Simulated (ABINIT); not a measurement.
## Quasiparticle gap of PbI2 (P-3m1) in ABINIT

Wanted: ground state, empty states, screening and self-energy for PbI2 (P-3m1).

Method: PBE and many-body steps on it, plane waves, in ABINIT 10.8.3.

### Step 1. Set-up

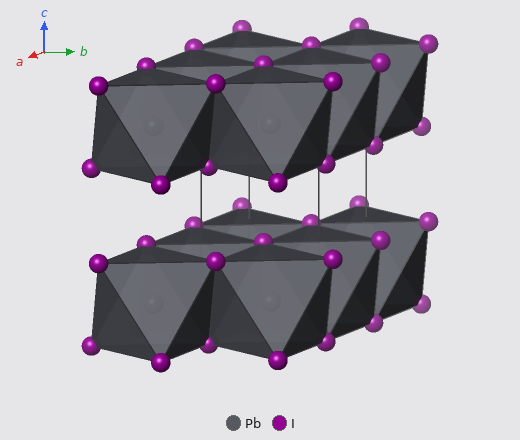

Start, viewed slightly off an axis; lead dark grey, iodine purple. 2×1×1 cells are drawn. Some periodic images of atoms are drawn too.

The cell and positions come from the Crystallography Open Database and are kept as given unless a step says otherwise.

### Step 2. Ground state

This step: ABINIT 10.8.3; DFT, PBE with spin-orbit coupling, plane waves, norm-conserving pseudopotentials.

The ground-state density comes first.

Input file run.abi:

```
acell 3*1.0 Angstrom
rprim 
  4.554999999978 0.000000000005 0.000000000000
  -2.277499999993 3.944745714217 0.000000000000
  0.000000000000 0.000000000000 6.977000000000
ntypat 2
znucl 82 53
natom 3
typat 1 2 2
xred 
  0.000000000000 0.000000000000 0.000000000000
  0.333333333333 0.666666666667 0.265000000000
  0.666666666667 0.333333333333 0.735000000000
pp_dirpath "pseudos"
pseudos "Pb.upf, I.upf"
ecut 31
nspinor 2
ngkpt 3 3 4
nshiftk 1
shiftk 0 0 0
kptopt 1
chksymbreak 0
nband 38
occopt 1
tolvrs 1e-10
nstep 60
prtwf 0
optforces 0
optstress 0
indata_prefix "in"
outdata_prefix "out"
tmpdata_prefix "tmp"
```

On the command line:

```
OMP_NUM_THREADS=1 mpirun -n 4 abinit run.abi > log
```

Numbers of over 12 decimals in the logs are rounded to 6 here.

Log:

```text
.Version 10.8.3 of ABINIT. v10.8.2 released Aug 2026.

 Symmetries : space group P-3 m 1 (#164); Bravais hP (primitive hexag.)
================================================================================
 Values of the parameters that define the memory need of the present run
     intxc =       0    ionmov =       0      iscf =       7    lmnmax =      18
     lnmax =      18     mgfft =      72  mpssoang =       5    mqgrid =    3305
     natom =       3  nloc_mem =       1    nspden =       1   nspinor =       2
    nsppol =       1      nsym =      12    n1xccc =    2501    ntypat =       2
    occopt =       1   xclevel =       2
-    mband =          38        mffmem =           1         mkmem =           3
       mpw =        7018          nfft =      145800          nkpt =          10
================================================================================
  Rough estimation (10% accuracy) of disk space for files :
================================================================================

--------------------------------------------------------------------------------
------------- Echo of variables that govern the present computation ------------
--------------------------------------------------------------------------------
 -outvars: echo values of preprocessed input variables --------
            acell      1.8897261259E+00  1.8897261259E+00  1.8897261259E+00 Bohr

      chksymbreak           0
             ecut      3.10000000E+01 Hartree
-          fftalg         312

              ixc     -101130
              kpt      0.00000000E+00  0.00000000E+00  0.00000000E+00
                       3.33333333E-01  0.00000000E+00  0.00000000E+00
                       3.33333333E-01  3.33333333E-01  0.00000000E+00
                       0.00000000E+00  0.00000000E+00  2.50000000E-01
                       3.33333333E-01  0.00000000E+00  2.50000000E-01
                      -3.33333333E-01  0.00000000E+00  2.50000000E-01
                       3.33333333E-01  3.33333333E-01  2.50000000E-01
                       0.00000000E+00  0.00000000E+00  5.00000000E-01
                       3.33333333E-01  0.00000000E+00  5.00000000E-01
                       3.33333333E-01  3.33333333E-01  5.00000000E-01
         kptrlatt        3    0    0      0    3    0      0    0    4
          kptrlen      2.58231075E+01
P           mkmem           3
            natom           3
            nband          38
            ngfft          45      45      72
             nkpt          10
          nspinor           2
            nstep          60
             nsym          12
           ntypat           2
              occ      1.000000  1.000000  1.000000  1.000000  1.000000  1.000000
                       1.000000  1.000000  1.000000  1.000000  1.000000  1.000000
                       1.000000  1.000000  1.000000  1.000000  1.000000  1.000000
                       1.000000  1.000000  1.000000  1.000000  1.000000  1.000000
                       1.000000  1.000000  1.000000  1.000000  0.000000  0.000000
                       0.000000  0.000000  0.000000  0.000000  0.000000  0.000000
                       0.000000  0.000000
        optforces           0
        optstress           0
            prtwf           0
            rprim      4.5550000000E+00  5.0000000000E-12  0.0000000000E+00
                      -2.2775000000E+00  3.9447457142E+00  0.0000000000E+00
[...]
spgroup         164

           tolvrs      1.00000000E-10

             xred      0.0000000000E+00  0.0000000000E+00  0.0000000000E+00
[...]
znucl       82.00000   53.00000

================================================================================

 chkinp: Checking input parameters for consistency.

================================================================================
== DATASET  1 ==================================================================
-   mpi_nproc: 4, omp_nthreads: 1 (-1 if OMP is not activated)

--- !DatasetInfo
iteration_state: {dtset: 1, }
dimensions: {natom: 3, nkpt: 10, mband: 38, nsppol: 1, nspinor: 2, nspden: 1, mpw: 7018, }
cutoff_energies: {ecut:  31.0, pawecutdg:  -1.0, }
electrons: {nelect:   2.80000000E+01, charge:   0.00000000E+00, occopt:   1.00000000E+00, tsmear:   1.00000000E-02, }

 Real(R)+Recip(G) space primitive vectors, cartesian coordinates (Bohr,Bohr^-1):
 R(1)=  8.6077025  0.0000000  0.0000000  G(1)=  0.1161750  0.0670737  0.0000000
 R(2)= -4.3038513  7.4544890  0.0000000  G(2)=  0.0000000  0.1341474  0.0000000
 R(3)=  0.0000000  0.0000000 13.1846192  G(3)=  0.0000000  0.0000000  0.0758460
 Unit cell volume ucvol=  8.4600459E+02 bohr^3
 Angles (23,13,12)=  9.00000000E+01  9.00000000E+01  1.20000000E+02 degrees

 getcut: wavevector=  0.0000  0.0000  0.0000  ngfft=  45  45  72
         ecut(hartree)=     31.000   => boxcut(ratio)=   2.03948

--- Pseudopotential description ------------------------------------------------
- Pb Generated using ONCVPSP code by D. R. Hamann
- 82.00000  14.00000  180423                  znucl, zion, pspdat
12 -101130 2 -1 1782                          pspcod,pspxc,lmax,lloc,mmax
     nproj     2     4     3     0
     spin-orbit psp
        nprojso     4     3     0
  pspatm : epsatm=   44.50304728
         --- l  ekb(1:nproj) -->
[...]
1    4.378595    0.617448    0.055848    0.011093
             2   -3.239217   -0.842415   -0.000079
  spin-orbit 1    0.762439   -0.691061    0.170868   -0.074416
  spin-orbit 2    0.117451    0.040302   -0.001054
 pspatm: atomic psp has been read  and splines computed

- I Generated using ONCVPSP code by D. R. Hamann
- 53.00000   7.00000  180423                  znucl, zion, pspdat
12 -101130 2 -1 1210                          pspcod,pspxc,lmax,lloc,mmax
     nproj     2     4     4     0
     spin-orbit psp
        nprojso     4     4     0
  pspatm : epsatm=   19.15675463
         --- l  ekb(1:nproj) -->
[...]
1    3.997763    0.747877    0.008227    0.000022
             2    4.180861    0.714097    0.003511    0.000039
  spin-orbit 1   -0.419626    0.211238    0.050102   -0.000483
  spin-orbit 2    0.305294   -0.042129    0.013865   -0.001013
 pspatm: atomic psp has been read  and splines computed

   2.31886358E+03                                ecore*ucvol(ha*bohr**3)
--------------------------------------------------------------------------------

_setup2: Arith. and geom. avg. npw (full set) are    6975.361    6975.343

================================================================================

--- !BeginCycle
iteration_state: {dtset: 1, }
solver: {iscf: 7, nstep: 60, nline: 4, wfoptalg: 0, }
tolerances: {tolvrs: 1.00E-10, }

     iter   Etot(hartree)      deltaE(h)  residm     vres2
 ETOT  1  -95.896249281635    -9.590E+01 2.178E-01 1.665E+02
 ETOT  2  -96.192149485624    -2.959E-01 5.841E-03 1.039E+01
 ETOT  3  -96.193465868016    -1.316E-03 1.636E-03 4.737E-01
 ETOT  4  -96.193481060694    -1.519E-05 4.927E-04 9.938E-02
 ETOT  5  -96.193484500190    -3.439E-06 5.840E-04 1.310E-02
 ETOT  6  -96.193485075665    -5.755E-07 1.770E-04 1.775E-03
 ETOT  7  -96.193485148031    -7.237E-08 1.381E-04 1.950E-04
 ETOT  8  -96.193485155831    -7.800E-09 6.058E-05 8.389E-06
 ETOT  9  -96.193485156117    -2.864E-10 3.792E-05 1.009E-07
 ETOT 10  -96.193485156117     3.411E-13 2.054E-05 2.730E-09
 ETOT 11  -96.193485156120    -3.197E-12 1.556E-05 1.229E-10
 ETOT 12  -96.193485156123    -2.444E-12 2.057E-05 8.689E-12

 At SCF step   12       vres2   =  8.69E-12 < tolvrs=  1.00E-10 =>converged.

--- !ResultsGS
iteration_state: {dtset: 1, }
comment   : Summary of ground state results
lattice_vectors:
- [  8.6077025,   0.0000000,   0.0000000, ]
- [ -4.3038513,   7.4544890,   0.0000000, ]
- [  0.0000000,   0.0000000,  13.1846192, ]
lattice_lengths: [   8.60770,    8.60770,   13.18462, ]
lattice_angles: [ 90.000,  90.000, 120.000, ] # degrees, (23, 13, 12)
lattice_volume:   8.4600459E+02
convergence: {deltae: -2.444E-12, res2:  8.689E-12, residm:  2.057E-05, diffor:  0.000E+00, }
etotal    :  -9.61934852E+01
entropy   :   0.00000000E+00
fermie    :   5.36700430E-02
cartesian_stress_tensor: null
pressure_GPa: null
xred      :
- [  0.0000E+00,   0.0000E+00,   0.0000E+00, Pb]
- [  3.3333E-01,   6.6667E-01,   2.6500E-01,  I]
- [  6.6667E-01,   3.3333E-01,   7.3500E-01,  I]
cartesian_forces: null
force_length_stats: {min: null, max: null, mean: null, }

 Integrated electronic density in atomic spheres:
 ------------------------------------------------
 Atom  Sphere_radius  Integrated_density
[...]
2        2.00000          2.86489931
    3        2.00000          2.86489931
================================================================================

 ----iterations are completed or convergence reached----

 Mean square residual over all n,k,spin=   91.540E-09; max=  20.565E-06
 reduced coordinates (array xred) for    3 atoms
       0.000000000000      0.000000000000      0.000000000000
       0.333333333333      0.666666666667      0.265000000000
       0.666666666667      0.333333333333      0.735000000000
 rms dE/dt=  0.0000E+00; max dE/dt=  0.0000E+00; dE/dt below (all hartree)
    1       0.000000000000      0.000000000000      0.000000000000
    2       0.000000000000      0.000000000000      0.000000000000
    3       0.000000000000      0.000000000000      0.000000000000

 cartesian coordinates (angstrom) at end:
    1      0.000000     0.000000     0.000000
    2     -2.67e-12     2.629830     1.848905
    3      2.277500     1.314915     5.128095
 length scales=  1.889726125908  1.889726125908  1.889726125908 bohr
              =  1.000000000000  1.000000000000  1.000000000000 angstroms
 prteigrs : about to open file out_EIG
 Fermi (or HOMO) energy (hartree) =   0.05367   Average Vxc (hartree)=  -0.30251
 Eigenvalues (hartree) for nkpt=  10  k points:
 kpt#   1, nband= 38, wtk=  0.02778, kpt=  0.0000  0.0000  0.0000 (reduced coord)
  -0.59300   -0.59300   -0.59299   -0.59299   -0.49904   -0.49904   -0.49861   -0.49861
  -0.49836   -0.49836   -0.40112   -0.40112   -0.37406   -0.37406   -0.20244   -0.20244
  -0.01722   -0.01722   -0.01287   -0.01287    0.01737    0.01737    0.02351    0.02351
   0.02479    0.02479    0.03170    0.03170    0.11291    0.11291    0.16727    0.16727
   0.19235    0.19235    0.28406    0.28406    0.32418    0.32418
 prteigrs : prtvol=0 or 1, do not print more k-points.

--- !EnergyTerms
iteration_state     : {dtset: 1, }
comment             : Components of total free energy in Hartree
kinetic             :  4.07981090312165E+01
hartree             :  2.53680915895059E+01
xc                  : -2.78344644139213E+01
Ewald energy        : -5.60272800698136E+01
psp_core            :  2.74095863185341E+00
local_psp           : -7.07511394395016E+01
non_local_psp       : -1.04877604854619E+01
total_energy        : -9.61934851561226E+01
total_energy_eV     : -2.61755807893029E+03
band_energy         : -7.42675255307057E+00

== END DATASET(S) ==============================================================
================================================================================

 -outvars: echo values of variables after computation  --------
           etotal     -9.6193485156E+01
            nband          38
             nkpt          10
          spgroup         164
 [... the other variables as echoed above ...]

 Calculation completed.
```

It took 1.9 min on 4 MPI ranks of Arm Neoverse V1, shared host; peak memory 0.47 GiB.

This step gave:

```
total energy               : -2617.5581 eV
gap                        : 1.430 eV
k of the valence top       : 0, 0, 0.5
k of the conduction bottom : 0, 0, 0.5
least direct gap           : 1.430 eV
```

The gap is direct, at (0.000, 0.000, 0.500).

(Part 1 of 3 ends here.)

[Paths, hosts, dates, memory and timing lines, banners, echoed tables and standing remarks are left out of the program output.]

[Logs are printed without paths, hosts, clocks, repeated set-up lines and the standing remarks that a program may print on its own settings, such as how far it seeks lower states.]

[Runs of the session that timed out or met a known fault of the program may be left out.]

[Hosts, paths, dates, database ids (printed as entryN), source tags and the programs' standing remarks are cut or masked in the printed files.]

[G0W0 gaps are taken among the corrected bands and points alone; a level outside them can change the order at an edge.]

[Where the unnamed code stands beside ABINIT at settings called matched, ABINIT's density can come from a denser mesh and the files from another edition; pairs whose starting gaps differed by over 0.03 eV were left out, so agreement reads better than it is.]
